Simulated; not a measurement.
# GdAl₂: spin-wave dispersion

GdAl₂ in the cubic space group Fd3̄m, a = 7.884 Å. Magnons computed with PBEsol with a Hubbard term (U − J = 6.0 eV on Gd, a chosen value on which the result depends), from exchange couplings between the atomic moments.

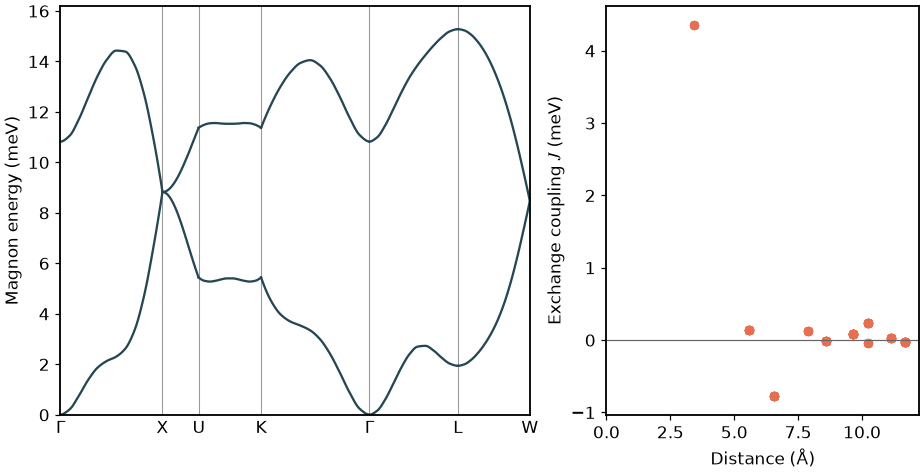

The order computed is ferromagnetic, with moments of 7.26 μB on Gd. It is the lowest of the few orders that were tried for this material, which needn't be the order found in nature. Two branches, one for each magnetic atom of the cell, reach up to 15.3 meV, at L. The right-hand panel shows the strongest couplings. The largest, 4.4 meV between Gd atoms 3.41 Å apart, favours parallel moments. Energies are minus the sum of J e·e′ over all pairs, each counted twice, with unit vectors e. Spin–orbit coupling, which would open a small gap at Γ, and the damping by electron–hole excitations are left out. In a metal that damping can wash out the upper part of the spectrum.

The run says nothing on whether this crystal structure is the stable one.

Run time: 3.9 min on 4 threads of Arm Neoverse V2, shared host (SCF, exchange couplings and bands, from a saved state, PBEsol+U, spin-polarised, GdAl2, 6 atoms, k-mesh 8×8×8, cutoff 420 eV). The earlier runs whose files it reads are not counted.
